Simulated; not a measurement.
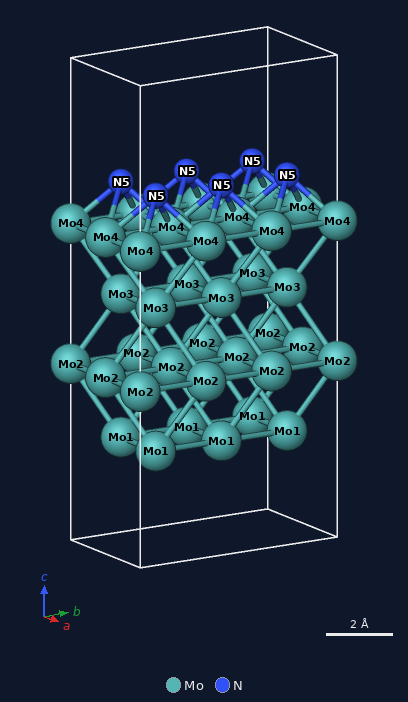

Figure 1. The input geometry (ball-and-stick view of the 2 × 3 repeat of the cell, with the vacuum cut short, seen slightly off an axis; atoms are numbered from 1 in the order of the input).

# Run report: Mo$_{4}$N, single-point calculation

System: Mo$_{4}$N (slab, 5 atoms in the cell).
Method: DFT, PBEsol, plane waves, PAW, no spin polarisation.

The structure derives from an entry of the Crystallography Open Database. Some settings of this run were made unusual or wrong on purpose. Figures and captions count atoms from 1; the log counts them from 0 in places.

### Input
```yaml
crystal:
  lattice:
    - [2.7100592319, 0.0, 0.0]
    - [-0.9033530773, 2.5550683471, 0.0]
    - [0.0, 0.0, 25.6382622909]
  atoms:
    - { symbol: Mo, position: [0.5, 0.5, 0.3315357299] }
    - { symbol: Mo, position: [0.0, 0.0, 0.417842441] }
    - { symbol: Mo, position: [0.5, 0.5, 0.5041718993] }
    - { symbol: Mo, position: [0.0, 0.0, 0.5867100328] }
    - { symbol: "N", position: [0.5, 0.5, 0.6393997652] }
basis:
  ecutwfc: 420
kpoints:
  mp_grid: { grid: [11, 11, 1] }
hamiltonian:
  xc: pbesol
scf:
  occupations: { method: gaussian, width: 5.0 }
  max_iter: 80
output:
  forces: true
  eigenvalues: true
  stress: true
efield:
  axis: 3
  dipole_correction: true
  ramp_width: 0.04
```

Machine: 1 thread of Intel Xeon @ 2.50GHz (Skylake/Cascade Lake), 189 GiB of memory available, shared host.

Launched with:
```bash
dft run input.yaml --threads 1 --pin off --max-ram 2560MiB --backend cpu --events-out ev --progress --plain --runs-dir out
```

### The program's output
```
band count auto-derived: 90 (N_el = 61.0; filled up to band 31; 37 by the electrons, moments and atoms)
Engine: dft, x86_64-unknown-linux-gnu
Pseudopotentials: kind: paw
Pseudopotential: Mo, paw, valence charge 14, recommended cutoff 420 eV (normal), Mo.paw
Pseudopotential: N, paw, valence charge 5, recommended cutoff 420 eV (normal), N.paw
Functional definition: PBEsol
  exchange = pbesol_x
  correlation = pbesol_c
Crystal: 5 atoms, lattice volume = 177.529 Å³
Basis set: ecut = 420 eV, 3539 PW (Γ), exchange–correlation on 40×40×360 points (8 copies of the dense FFT grid, shifted against one another)
Bands: 90, of which v1, the nominal top of the filled ones, is band 31 counted from 1 (30 counted from 0)
Symmetry: 4 space group operations
Space group: Cmm2 (ITA 35), of the structure as read, at distance tolerance 5.6e-5 Å
k-points: 36 of 121
Non-local potential: Mo, projectors of the file, l = 0: 3, l = 1: 2, l = 2: 2, l = 3: 1
Non-local potential: N, projectors of the file, l = 0: 2, l = 1: 2, l = 2: 1
PAW form: soft (Blöchl's): semilocal exchange-correlation on the pseudo side does not see the compensation charge
PAW frozen core: Mo, regenerated for the run's functional, and the local potential with it (the file was generated under x = pbe(κ = 0.804, μ = 0.2195149727645171), c = pbe(β = 0.06672455060314922))
PAW frozen core: N, regenerated for the run's functional, and the local potential with it (the file was generated under x = pbe(κ = 0.804, μ = 0.2195149727645171), c = pbe(β = 0.06672455060314922))
PAW one-centre angular grid: Mo, 590 points (default); XC on 64 Gauss nodes
PAW one-centre angular grid: N, 110 points (default); XC on 64 Gauss nodes
Initial density: superposition of atomic densities (neutral atoms: chi_scale 0, normalization atom), corrected by the library's trained network
Initial wavefunctions: pseudopotential atomic-orbital guess
Functional: x = pbesol(κ = 0.804, μ = 0.12345679012345678), c = pbesol(β = 0.046)
SCF iter   1: F=—  HF=-19993.590498 eV  |F-HF|=—  |Δ(HF+E_count)|=         —  Δρ=3.49e-2  dr2=6.32e0  ethr=1.77e-3  p=-0.077 e·Å  D=-7.88e-2 V/Å  ΔV_dip=2.02 eV  dr2_dipole=2.78e0  V_vac-E_F(+/−)=6.95/4.93 eV  ⟨swp⟩=16.2  Hψ=24627  notcnv=0
efield: sawtooth ramp at fractional position 0.9655 (placed from the atoms, in the widest stretch of the axis that holds none; the zero of the levels goes with the place), width 0.0400; the density the first Hamiltonian is built on has a dipole p = -0.077 e·Å; the dipole correction subtracts the counter field D = -7.88e-2 V/Å, which shifts the + side's vacuum level by +2.02 eV against the − side's; the planar-averaged density in the ramp window peaks in size at 1.7e-5 e/Å³
preconditioner: auto → LDOS  [metal: Δε(μ)=0.071 eV  Ē_g=18.149 eV  σ=5.000 eV  W_gap=0.01  n_scr=18 (ndim 8)  ℏωp=15.0 eV  f_vac=0.564  D(μ)=4.26/eV (n_scr^D=16)  β→1.0]
SCF iter   2: F=—  HF=-19993.056345 eV  |F-HF|=—  |Δ(HF+E_count)|=   5.34e-1  Δρ=1.30e-2  dr2=2.74e-1  ethr=1.77e-3  p=-0.050 e·Å  D=-5.13e-2 V/Å  ΔV_dip=1.32 eV  dr2_dipole=1.20e-2  V_vac-E_F(+/−)=7.68/6.38 eV  ⟨swp⟩=2.9  Hψ=6160  notcnv=0
SCF iter   3: F=—  HF=-19992.992960 eV  |F-HF|=—  |Δ(HF+E_count)|=   6.34e-2  Δρ=4.93e-3  dr2=5.84e-2  ethr=4.50e-4  p=-0.035 e·Å  D=-3.56e-2 V/Å  ΔV_dip=0.91 eV  dr2_dipole=7.65e-3  V_vac-E_F(+/−)=8.10/7.20 eV  ⟨swp⟩=2.6  Hψ=5291  notcnv=0
SCF iter   4: F=—  HF=-19992.976616 eV  |F-HF|=—  |Δ(HF+E_count)|=   1.63e-2  Δρ=1.68e-3  dr2=6.52e-3  ethr=9.58e-5  p=-0.027 e·Å  D=-2.79e-2 V/Å  ΔV_dip=0.71 eV  dr2_dipole=1.48e-3  V_vac-E_F(+/−)=8.24/7.54 eV  ⟨swp⟩=2.5  Hψ=4839  notcnv=0
SCF iter   5: F=—  HF=-19992.975036 eV  |F-HF|=—  |Δ(HF+E_count)|=   1.58e-3  Δρ=4.12e-4  dr2=9.21e-4  ethr=1.07e-5  p=-0.022 e·Å  D=-2.29e-2 V/Å  ΔV_dip=0.59 eV  dr2_dipole=1.29e-4  V_vac-E_F(+/−)=8.28/7.70 eV  ⟨swp⟩=2.9  Hψ=5870  notcnv=0
SCF iter   6: F=—  HF=-19992.974722 eV  |F-HF|=—  |Δ(HF+E_count)|=   3.15e-4  Δρ=8.96e-5  dr2=2.86e-5  ethr=1.51e-6  p=-0.020 e·Å  D=-2.02e-2 V/Å  ΔV_dip=0.52 eV  dr2_dipole=2.38e-6  V_vac-E_F(+/−)=8.30/7.79 eV  ⟨swp⟩=3.4  Hψ=4784  notcnv=0
SCF iter   7: F=—  HF=-19992.974720 eV  |F-HF|=—  |Δ(HF+E_count)|=   1.93e-6  Δρ=2.79e-5  dr2=1.59e-6  ethr=4.69e-8  p=-0.019 e·Å  D=-1.95e-2 V/Å  ΔV_dip=0.50 eV  dr2_dipole=5.64e-8  V_vac-E_F(+/−)=8.31/7.82 eV  ⟨swp⟩=3.9  Hψ=6236  notcnv=0
SCF iter   8: F=—  HF=-19992.974717 eV  |F-HF|=—  |Δ(HF+E_count)|=   2.20e-6  Δρ=6.09e-6  dr2=1.15e-7  ethr=2.61e-9  p=-0.019 e·Å  D=-1.94e-2 V/Å  ΔV_dip=0.50 eV  dr2_dipole=2.09e-9  V_vac-E_F(+/−)=8.31/7.82 eV  ⟨swp⟩=3.9  Hψ=5354  notcnv=0
SCF iter   9: F=-19992.974717 eV  HF=-19992.974717 eV  |F-HF|=1.49e-8  |Δ(HF+E_count)|=   2.08e-7  Δρ=1.81e-6  dr2=1.24e-8  ethr=1.64e-10  p=-0.019 e·Å  D=-1.93e-2 V/Å  ΔV_dip=0.50 eV  dr2_dipole=1.15e-11  V_vac-E_F(+/−)=8.31/7.82 eV  ⟨swp⟩=20.9  Hψ=22857  notcnv=0
WARN: efield: at this solve's end the planar-averaged density reaches 3.56e-4 e/Å³ inside the ramp window [0.9265, 0.0445] (bound 1e-5 e/Å³); the window's nearer edge stands 7.36 Å from this solve's nearest atom along the axis. Its work functions, free energy, forces, stress, dipole, levels and responses can be off, and this figure does not tell by how much. The cell may have no vacuum along `efield.axis`. A short vacuum, a low `basis.ecutwfc` or `basis.ecutrho_ratio` and negative occupations (`scf.occupations.method`) can put density there. See the manual's quickstart, § The vacuum guard
SCF 1 converged in 9 iterations: F = -19992.974717 eV  dr2 = 1.24e-8
  greatest PAW one-centre occupation: 0.999 electrons in one spin orbital (limit 2), on the Mo atom at site 2 (counted from 0), in its partial waves of l = 0
```

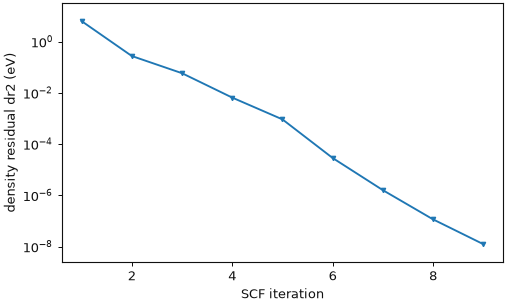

Figure 2. Convergence of the self-consistent field: density residual dr2 against the SCF iteration. The residual falls at every step.

```
SCF converged after 9 iterations
Free energy (F): -19992.974717 eV
Harris-Foulkes:  -19992.974717 eV  (|F-HF|=1.49e-8)
Internal energy: -19941.204735 eV  (E = F + TS)
E sigma→0 (E₀):  -19967.089726 eV
Entropy (-TS):   -51.769982 eV (-10353.996 meV/atom)
Fermi energy:    3.267219 eV
Dipole field:    D = -0.019341 V/Å  (p = -0.018976 e·Å, saw-weighted, corrected)
Work function:   Φ+ = 8.3081 eV (in doubt: plateau slope 7.6e-2 eV/Å)   Φ− = 7.8213 eV (in doubt: plateau slope 8.5e-2 eV/Å)
Levels:          The Fermi level and band energies are counted from a zero that moves with the ramp; work functions are not
Vacuum region:   at the solve's end the planar-averaged density reaches 3.56e-4 e/Å³ inside the ramp window [0.9265, 0.0445] (bound 1e-5 e/Å³)
--- Per-component energies (eV) ---
  E_band       = -1197.214389
  E_kinetic    = 1921.741476
  E_local      = -87414.407736  (includes V_loc(G=0)·N_el)
  E_nonlocal   = 646.072349
  E_hartree    = 42621.351362
  E_xc         = -785.103218
  E_vxc        = -984.542785  (∫ρ·V_xc dr)
  E_paw        = -12704.606210  (= ΣΔE_a)
  E_vpaw       = -608.454650  (= ΣTr[D̂ρ^β])
  E_aug_tail   = 0.000258  (compensation charges beyond the density's cutoff)
  E_efield     = 0.000184  (sawtooth field / dipole correction)
  E_vefield    = -0.323388  (∫n·V_field dr)
  E_ewald      = 35772.881506
  E_core_change = 0.865296  (= ΣΔE_core)
  E_smearing   = -51.769982  (= −TS)
  E_closure    = 0.000000  (closes the sum)
  Σ components = -19992.974717   (vs F -19992.974717, Δ=0.00e0)
--- Forces (eV/Å), atoms counted from 1 ---
  atom   1  Mo     0.00000000     0.00000000    -2.68030721
  atom   2  Mo     0.00000000     0.00000000    -0.13261607
  atom   3  Mo     0.00000000     0.00000000    -1.08274428
  atom   4  Mo     0.00000000    -0.00000000     2.95573968
  atom   5  N      0.00000000    -0.00000000     0.94081989
  max |Σ_I F_I| component: 8.92e-4 eV/Å
--- Stress (GPa, compression-positive) ---
       23.431524       0.295459      -0.000000
        0.295459      23.640445      -0.000000
       -0.000000      -0.000000      19.596595
  P = ⅓ Tr σ = 22.2229 GPa (222.229 kbar)
--- Band table (eV; the first three rows and the last of 36) ---
  k-point 0: bands = ["-57.4769", "-57.2774", "-57.1632", "-57.0586", "-32.1795", "-31.7710", "-31.2983", "-31.2084", "-31.0229", "-30.8731", "-30.8351", "-30.7755", "-30.6801", "-30.6568", "-30.6323", "-30.6186", "-11.5100", "-3.7056", "-2.6473", "-2.3850", "-1.8543", "-0.1498", "0.3191", "0.4026", "1.1855", "1.6749", "1.8021", "1.9749", "2.2683", "2.7653", "2.7724", "3.5795", "4.1982", "4.5310", "4.7749", "4.8890", "5.1438", "5.1635", "5.3156", "5.5049", "5.6093", "5.8847", "6.8536", "9.1184", "9.2744", "9.9853", "10.5104", "11.4147", "12.4247", "13.4970", "14.3341", "15.5603", "15.8810", "16.9683", "17.1883", "18.0161", "18.1161", "18.1389", "18.5245", "18.6900", "19.5311", "19.8882", "20.7407", "21.7963", "22.0979", "22.5265", "22.8045", "24.9762", "25.4391", "25.4542", "25.5463", "26.1791", "26.6436", "26.8293", "27.2616", "27.6205", "28.0991", "28.5571", "28.8350", "28.8367", "29.3848", "29.4594", "29.9572", "30.2155", "30.7512", "30.7985", "31.9364", "31.9570", "31.9811", "32.0896"]
  k-point 1: bands = ["-57.4620", "-57.2622", "-57.1526", "-57.0515", "-32.1489", "-31.7687", "-31.3835", "-31.2200", "-31.0351", "-30.9342", "-30.8999", "-30.7540", "-30.7400", "-30.6985", "-30.6748", "-30.6508", "-11.4207", "-3.4551", "-2.4187", "-2.1340", "-1.5869", "-0.1269", "0.0957", "0.4228", "1.1589", "1.5649", "1.7112", "1.9717", "2.1352", "2.4563", "3.0319", "3.5543", "3.7771", "4.5495", "4.6114", "4.7873", "5.0529", "5.1926", "5.4612", "5.5606", "5.8186", "6.1100", "7.2862", "9.1268", "9.5161", "10.2157", "10.7162", "11.6370", "12.6429", "13.7809", "14.4903", "15.8871", "16.0665", "16.9723", "17.5035", "18.2422", "18.3499", "18.5560", "18.7643", "19.0379", "19.6496", "20.1381", "20.7319", "21.2212", "21.7365", "21.9315", "22.8294", "23.5762", "24.4459", "24.9116", "25.5587", "26.0242", "26.3980", "26.6806", "27.1077", "27.5454", "27.8942", "28.2627", "28.5075", "28.7762", "29.1987", "29.2285", "29.4836", "29.6156", "30.0125", "30.0698", "30.2263", "30.5516", "30.8350", "31.1584"]
  k-point 2: bands = ["-57.4217", "-57.2204", "-57.1241", "-57.0334", "-32.0712", "-31.7861", "-31.5756", "-31.3508", "-31.1439", "-31.0842", "-30.9916", "-30.9059", "-30.7922", "-30.7663", "-30.7076", "-30.6680", "-11.1851", "-2.8250", "-1.8606", "-1.5833", "-0.9776", "-0.5200", "0.0063", "0.4470", "1.0712", "1.1853", "1.2994", "1.5851", "2.2633", "2.4583", "3.1846", "3.3945", "3.9776", "4.3426", "4.4794", "4.7175", "5.0638", "5.4194", "5.6161", "5.7988", "6.1436", "6.2400", "8.0225", "9.6030", "10.2332", "10.8273", "11.3050", "12.2454", "13.2112", "14.5157", "14.8304", "16.0934", "16.5122", "17.3585", "17.7707", "18.4939", "18.6860", "19.0757", "19.2969", "19.6496", "19.7641", "20.1604", "20.3821", "20.7614", "21.2233", "21.4451", "22.1583", "23.0162", "23.3785", "24.0343", "24.7838", "25.0852", "25.3055", "25.6941", "25.9244", "26.1015", "26.4521", "26.6184", "27.0342", "27.2674", "27.6049", "28.1077", "28.4597", "28.6564", "28.9739", "29.3469", "29.7813", "30.0852", "30.2884", "30.8226"]
  k-point 35: bands = ["-57.2050", "-57.0012", "-56.9210", "-56.8431", "-32.2683", "-32.0722", "-31.8886", "-31.8513", "-31.7453", "-31.7187", "-31.5706", "-31.4275", "-31.3514", "-31.1738", "-31.0394", "-30.7434", "-10.0309", "-2.7540", "-2.1916", "-1.8167", "-1.6705", "-1.4389", "-1.4275", "-1.0651", "-0.1544", "0.7142", "1.9224", "2.6360", "3.4804", "4.0402", "4.7362", "5.0675", "5.2580", "5.5140", "7.0389", "7.2711", "7.3784", "7.5887", "7.9641", "8.1745", "8.2314", "9.4936", "10.8875", "11.6584", "12.8973", "14.0936", "14.2622", "14.8785", "15.1407", "15.1811", "15.5008", "16.1872", "16.3283", "16.4846", "16.7860", "17.2398", "17.8700", "18.4436", "18.6905", "18.8336", "19.3247", "19.4754", "19.7065", "20.3349", "20.5812", "20.7223", "21.5634", "21.8703", "22.0602", "22.6202", "23.1621", "23.3152", "23.5024", "23.7372", "24.0860", "24.1151", "24.6555", "24.7668", "24.9845", "25.1761", "25.4018", "25.5596", "25.8349", "25.9464", "26.2612", "26.6959", "26.7296", "27.0425", "27.0501", "27.4596"]
```

### What the run reported

- outcome: converged
- electrons treated: 61
- free energy: −19992.9747 eV
- Fermi energy: 3.267 eV
- gap on the k-point mesh: none (metallic)
- largest force (length of the vector): 2.956 eV/Å
- wall time: 2.6 min
- peak memory: 0.74 GiB

### What went wrong

The input was spoiled on purpose: a smearing of electronvolts (`scf.occupations`). So wide a smearing fills empty bands and washes out gaps and moments. The program still converged, but the numbers can't be taken as results for the intended system. Warnings of the run: the density in the vacuum is higher than it should be, so vacuum levels may be off.
